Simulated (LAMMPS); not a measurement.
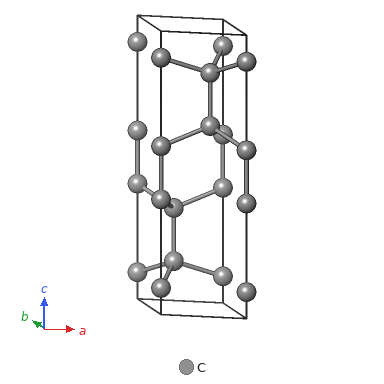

System: C, space group P6_3/mmc (No. 194). The picture shows the conventional cell.

Starting cell:
```xyz
8
Lattice="2.5221 0.0000 0.0000 -1.2611 2.1842 0.0000 0.0000 0.0000 8.2371" Properties=species:S:1:pos:R:3 pbc="T T T"
C     1.2611    0.7281    6.9501
C     0.0000    1.4561    2.8315
C     1.2611    0.7281    5.4056
C     0.0000    1.4561    1.2870
C     0.0000    0.0000    7.4649
C     0.0000    0.0000    3.3463
C     0.0000    0.0000    4.8908
C     0.0000    0.0000    0.7722
```

How it was computed, with LAMMPS 22 Jul 2025 update 4: interatomic potential or force field; energies at scaled volumes of the given cell, shape and fractions fixed unless a setting frees them, counted from the fit's minimum, third-order Birch-Murnaghan fit.

| setting | value |
| --- | --- |
| method | AIREBO |
| potentials | CH.airebo |

Describe the result: the energy and pressure against volume. The volume takes the values 5.3317, 5.4452, 5.5586, 5.6720, 5.7855, 5.8989, 6.0124 Å³/atom.

A third-order Birch–Murnaghan fit gives V0 = 5.62 Å³/atom, B0 = 454 GPa and B′ = 4.7. The energy is 23.97 meV/atom at volume 5.3317 Å³/atom and 33.36 meV/atom at 6.0124 Å³/atom; the lowest computed point is at volume 5.6720 Å³/atom (0.56 meV/atom). The pressure falls from 27.59 GPa at volume 5.3317 Å³/atom to −25.87 GPa at 6.0124 Å³/atom, and changes sign near 5.63 Å³/atom.

```json
{"volume (Å³/atom)": "5.3317", "energy (meV/atom)": "23.97", "pressure (GPa)": "27.59"}
{"volume (Å³/atom)": "5.4452", "energy (meV/atom)": "8.64", "pressure (GPa)": "15.92"}
{"volume (Å³/atom)": "5.5586", "energy (meV/atom)": "1.12", "pressure (GPa)": "5.52"}
{"volume (Å³/atom)": "5.6720", "energy (meV/atom)": "0.56", "pressure (GPa)": "-3.74"}
{"volume (Å³/atom)": "5.7855", "energy (meV/atom)": "6.18", "pressure (GPa)": "-11.98"}
{"volume (Å³/atom)": "5.8989", "energy (meV/atom)": "17.32", "pressure (GPa)": "-19.33"}
{"volume (Å³/atom)": "6.0124", "energy (meV/atom)": "33.36", "pressure (GPa)": "-25.87"}
```

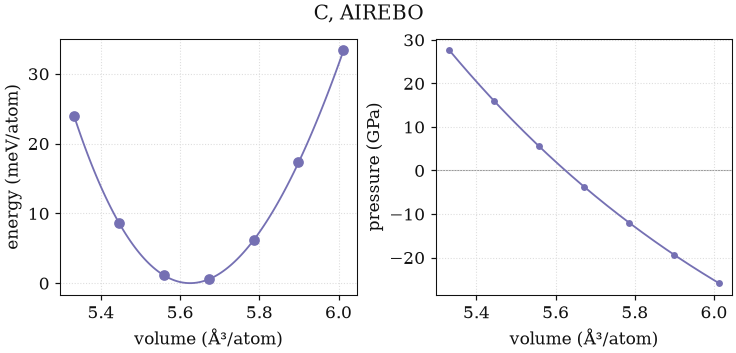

Keep in mind: shape and atomic fractions are frozen while scaling, which makes layered, chain and framework solids too stiff.

Timing: the LAMMPS run behind this took 0.27 s (wall time) on one thread of AMD EPYC 9R45 (Zen 5). Launch command: `lmp -in in.lammps -log none -nocite`. The host was shared with other jobs.
